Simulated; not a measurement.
# Li₆CuB₄O₁₀: contact shifts fall as the crystal warms

Li₆CuB₄O₁₀, triclinic, space group P1̄ (No. 2). Each Cu ion has spin 1/2; the little of its spin density that sits at the other nuclei shifts their NMR lines. That density was computed with PBEsol (U = 6 eV on Cu), relaxed atoms and all moments parallel, and scaled down to the polarisation that a field gives above the ordering temperature, as S(S + 1)/(T − θ), with θ set to zero, which leaves the size of the shifts rough.

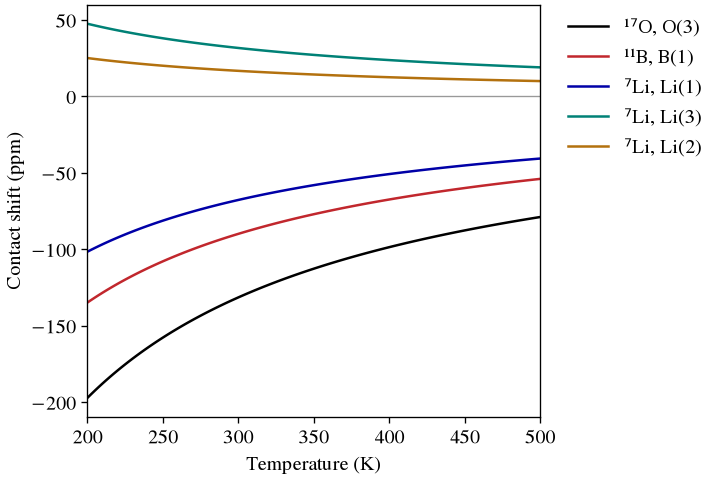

Of the nuclei drawn, O(3) shifts most, from −179 ppm at 220 K to −82.2 ppm at 480 K. Nearest Cu atoms: one at 2.80 Å from Li(1); two at 5.05 Å from Li(3); one at 4.34 Å from Li(2). With θ = 0 each shift is proportional to 1/T, which is Curie's law; couplings between the moments change that. Where the shift is negative, as on O(3), B(1) and Li(1), the spin density at the nucleus points against the moments. Ordinary chemical shifts hardly change with temperature, so such a plot tells the two apart. Orbital shifts and those from an anisotropic g aren't included. Whether Li₆CuB₄O₁₀ takes this structure at room conditions isn't tested here.

The run (SCF and fields at the nuclei, PBEsol+U, spin-polarised, Li6CuB4O10, 21 atoms, k-mesh 7×4×3, cutoff 420 eV) took 49 s on 4 threads of Arm Neoverse V2, shared host.
